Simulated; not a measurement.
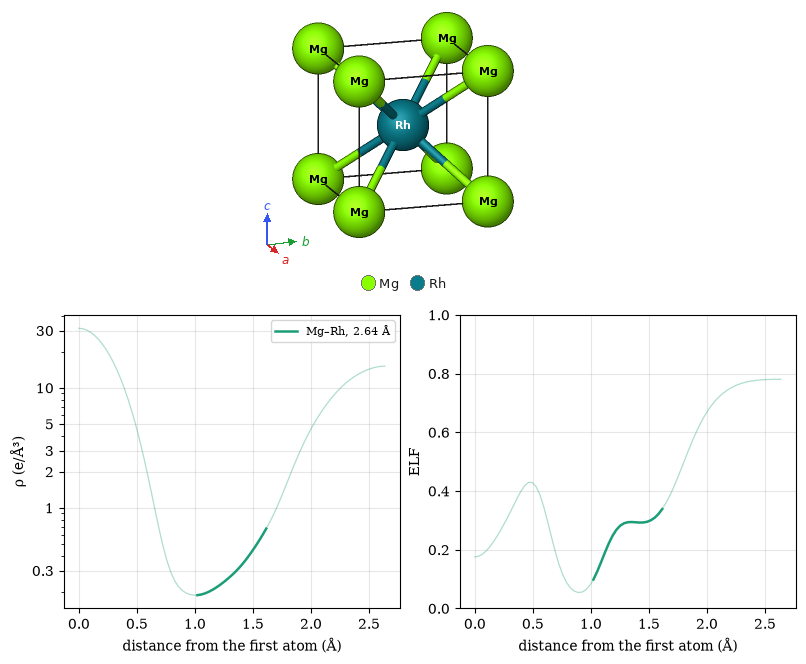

The picture shows: MgRh. Valence electron density and ELF along straight lines between neighbouring atoms. Thin, pale parts lie inside the atomic spheres. The structure is drawn too.

Space group Pm-3m; changed on purpose from its base cell (mode 4 frozen in at +0.000 Å, equal normal strain along x, y and z -0.0250); computed pressure about 10 GPa in this cell; computed without spin polarisation.

All numbers below come from an electronic-structure code, DFT PBE, scalar-relativistic, plane waves, PAW.

Core electrons are frozen (PAW), and the valence fields are smoothed inside the atomic spheres.

### What can be read from the curves?

Mg–Rh (2.64 Å): ρ is about 0.28 e/Å³ halfway; the ELF is about 0.30 at the midpoint: no shared electron pair shows on this line.

The PBE single point behind this (2 atoms in its input) took 8 s (wall time) on one thread of Arm Neoverse N1, with a peak memory of 0.34 GiB. The host was shared, and the program was a development build.
